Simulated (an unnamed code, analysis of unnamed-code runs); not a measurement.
# Preparing SrMgF4 (Cmc2_1) as a host crystal, part 2 of 2

Aim: the runs on the perfect crystal SrMgF4 (Cmc2_1) that a defect calculation needs first.

unnamed code; plane-wave PAW DFT, PBEsol; relaxation of the host's cell and atoms (the session's first sound run).

So far. Step 3 (Dielectric tensors of the host): The principal values of the electronic dielectric tensor are 2.16, 2.21 and 2.24. The principal values of the static dielectric tensor are 7.57, 8.17 and 17.43.

### 7. Defect free supercell relaxed from displaced atoms

This step: plane-wave PAW DFT, PBEsol; relaxation of the defect-free supercell from random displacements, a test of the host's stability (unnamed code).

The input, pristine.rattled/input.yaml:

```yaml
crystal:
  lattice:
    - [11.7886272435, 0.0, 0.0]
    - [0.0, 0.0, -16.8163336594]
    - [-3.9295424145, 14.4819879401, 0.0]
  atoms:
    - { symbol: Sr, position: [0.2199269542, 0.3202392307, 0.1597808625] }
    - { symbol: Sr, position: [0.1134063792, 0.153572564, 0.3402191375] }
    - { symbol: Mg, position: [0.0279954699, 0.1350248751, 0.0839864097] }
    - { symbol: Mg, position: [0.3053378634, 0.3016915417, 0.4160135903] }
    - { symbol: F, position: [0.0537945378, 0.2306105596, 0.1613836134] }
    - { symbol: F, position: [0.2795387956, 0.063943893, 0.3386163866] }
    - { symbol: F, position: [0.3215843724, 0.1887856608, 0.4647531172] }
    - { symbol: F, position: [0.0117489609, 0.0221189942, 0.0352468828] }
    - { symbol: F, position: [0.0673781641, 0.0709240763, 0.2021344924] }
    - { symbol: F, position: [0.2659551692, 0.237590743, 0.2978655077] }
    - { symbol: F, position: [0.1952761484, 0.1267552641, 0.0858284451] }
    - { symbol: F, position: [0.138057185, 0.2934219308, 0.4141715549] }
    - { symbol: Sr, position: [0.2199269542, 0.3202392307, 0.6597808625] }
    - { symbol: Sr, position: [0.1134063792, 0.153572564, 0.8402191375] }
    - { symbol: Mg, position: [0.0279954699, 0.1350248751, 0.5839864097] }
    - { symbol: Mg, position: [0.3053378634, 0.3016915417, 0.9160135903] }
    - { symbol: F, position: [0.0537945378, 0.2306105596, 0.6613836134] }
    - { symbol: F, position: [0.2795387956, 0.063943893, 0.8386163866] }
    - { symbol: F, position: [0.3215843724, 0.1887856608, 0.9647531172] }
    - { symbol: F, position: [0.0117489609, 0.0221189942, 0.5352468828] }
    - { symbol: F, position: [0.0673781641, 0.0709240763, 0.7021344924] }
    - { symbol: F, position: [0.2659551692, 0.237590743, 0.7978655077] }
    - { symbol: F, position: [0.1952761484, 0.1267552641, 0.5858284451] }
    - { symbol: F, position: [0.138057185, 0.2934219308, 0.9141715549] }
    - { symbol: Sr, position: [0.2199269542, 0.653572564, 0.1597808625] }
    - { symbol: Sr, position: [0.1134063792, 0.4869058974, 0.3402191375] }
    - { symbol: Mg, position: [0.0279954699, 0.4683582084, 0.0839864097] }
    - { symbol: Mg, position: [0.3053378634, 0.6350248751, 0.4160135903] }
    - { symbol: F, position: [0.0537945378, 0.563943893, 0.1613836134] }
    - { symbol: F, position: [0.2795387956, 0.3972772263, 0.3386163866] }
[... 180 atom lines left out ...]
    - { symbol: F, position: [0.9882510391, 0.8554523275, 0.9647531172] }
    - { symbol: F, position: [0.6784156276, 0.6887856608, 0.5352468828] }
    - { symbol: F, position: [0.7340448308, 0.737590743, 0.7021344924] }
    - { symbol: F, position: [0.9326218359, 0.9042574096, 0.7978655077] }
    - { symbol: F, position: [0.861942815, 0.7934219308, 0.5858284451] }
    - { symbol: F, position: [0.8047238516, 0.9600885975, 0.9141715549] }
basis:
  ecutwfc: 420
  xc_grid: 2
hamiltonian:
  xc: pbesol
kpoints:
  mp_grid: { grid: [1, 1, 1] }
scf:
  occupations: { method: fermi_dirac, width: 0.01 }
  max_iter: 80
output:
  forces: true
relax:
  f_tol: 0.01
  max_steps: 120
  random_displacement: { amplitude: 0.08, seed: 57 }
checkpoint:
  write: "../pristine.rattled.run"
  compress: false
  write_wavefunctions: false
  write_every: 100000
```

On the command line:

```
> dft run input.yaml --threads 12 --pin off --max-ram 56524MiB --backend cuda --events-out ev --progress --plain --runs-dir out
```

Log:

```text
[...]
Crystal: 216 atoms, lattice volume = 2870.931 Å³
Basis set: ecut = 420 eV, 56191 PW (Γ), exchange–correlation on 160×240×216 points (8 copies of the dense FFT grid, shifted against one another)
Bands: 1080, of which v1, the nominal top of the filled ones, is band 864 counted from 1 (863 counted from 0)
[...]
k-points: 1
[...]
SCF 1 converged in 7 iterations: F = -310213.349097 eV  dr2 = 1.70e-6
[...]
relax step   1: F+E_penalty+E_count = -310213.34909701 eV  Δ(F+E_penalty+E_count) = +0.000e0 eV  max|allowed force component| = 1.666e0 eV/Å  Δτ_max = 0.0000 Å  (7 SCF iters, dr2 threshold 2.50e-6 eV, [...]
[...]
SCF iter   2: F=—  HF=-310216.521736 eV  |F-HF|=—  |Δ(HF+E_count)|=    1.43e0  Δρ=6.85e-3  dr2=1.11e0  ethr=2.93e-4  ⟨swp⟩=3.0  Hψ=1415  notcnv=0  defer=212
[...]
SCF iter   7: F=-310216.183130 eV  HF=-310216.183124 eV  |F-HF|=5.66e-6  |Δ(HF+E_count)|=   3.10e-5  Δρ=1.40e-5  dr2=5.61e-6  ethr=5.79e-9  ⟨swp⟩=2.0  Hψ=3462  notcnv=0
[...]
SCF 6 converged in 3 iterations: F = -310218.312346 eV  dr2 = 6.58e-9
relax step   6: F+E_penalty+E_count = -310218.31234649 eV  Δ(F+E_penalty+E_count) = +5.763e-9 eV  max|allowed force component| = 4.238e-3 eV/Å  Δτ_max = 0.0000 Å  (3 SCF iters, accepted)
SCF converged after 3 iterations
[...]
```

Elapsed: 11 s, on 1 × NVIDIA GB200 with 12 threads of Arm Neoverse V2, shared host; peak memory 1.6 GiB; 20 s of CPU time.

Step by step:

| step | energy less that of the first step (eV) | largest force component (eV/Å) |
| --- | --- | --- |
| 1 | 0.0000 | 1.6655 |
| 3 | -4.9509 | 0.0540 |
| 5 | -4.9632 | 0.0042 |
| 6 | -4.9632 | 0.0042 |

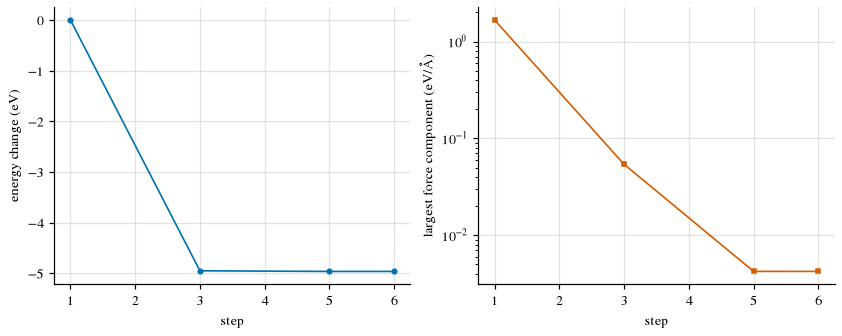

Energy and largest force along the relaxation.

The atoms that moved most (Å, from the sites as typed, ahead of the random displacement, the mean shift of all atoms taken out):

| atom | dx | dy | dz | length |
| --- | --- | --- | --- | --- |
| F191 | 0.000 | -0.016 | 0.006 | 0.017 |
| F180 | -0.001 | 0.014 | 0.008 | 0.016 |
| F131 | 0.000 | 0.010 | -0.012 | 0.016 |
| F167 | -0.001 | 0.012 | -0.008 | 0.014 |
| F23 | 0.000 | -0.011 | 0.007 | 0.013 |
| F20 | -0.012 | 0.001 | 0.001 | 0.012 |
| F60 | -0.001 | 0.012 | -0.003 | 0.012 |
| F128 | 0.010 | -0.002 | -0.002 | 0.011 |

The relaxation ends 23 meV an atom lower than the displaced start, with a largest force component of 0.0042 eV/Å.

### 8. Summary of results

| Item | Value |
| --- | --- |
| primitive cell vectors, lengths | 7.503, 7.503, 5.605 Å |
| electronic dielectric constant | principal values (2.16, 2.21, 2.24) |
| static dielectric constant | principal values (7.57, 8.17, 17.43) |
| gap on the k-mesh of the response run (PBEsol) | 6.80 eV |
| supercell relaxed in its symmetry less the displaced and relaxed one | -0.001 eV |
| energy an atom at the zone centre alone less that on the dense mesh | 0.000 eV |

**Reading.** Step 7: The energy fell by 4.963 eV from the randomly displaced start; against the sites as typed, F191 ends farthest off, by 0.02 Å, once the mean shift is taken out. The displaced cell ends within 0.01 eV of the symmetric one relaxed in its symmetry, so no lower structure shows in this supercell. The k-mesh can miss the band edges, so this gap is an upper bound at this level. All at zero temperature.

[Logs are printed without paths, hosts, clocks, repeated set-up lines and the standing remarks that a program may print on its own settings, such as how far it seeks lower states.]

[Hosts, paths, dates, database ids (printed as entryN), source tags and the programs' standing remarks are cut or masked in the printed files.]

[Runs of the host that timed out are not shown.]

[For some hosts the program warned that the k-mesh of the response run may be too coarse for force constants and the static dielectric constant; such warnings are not always shown.]
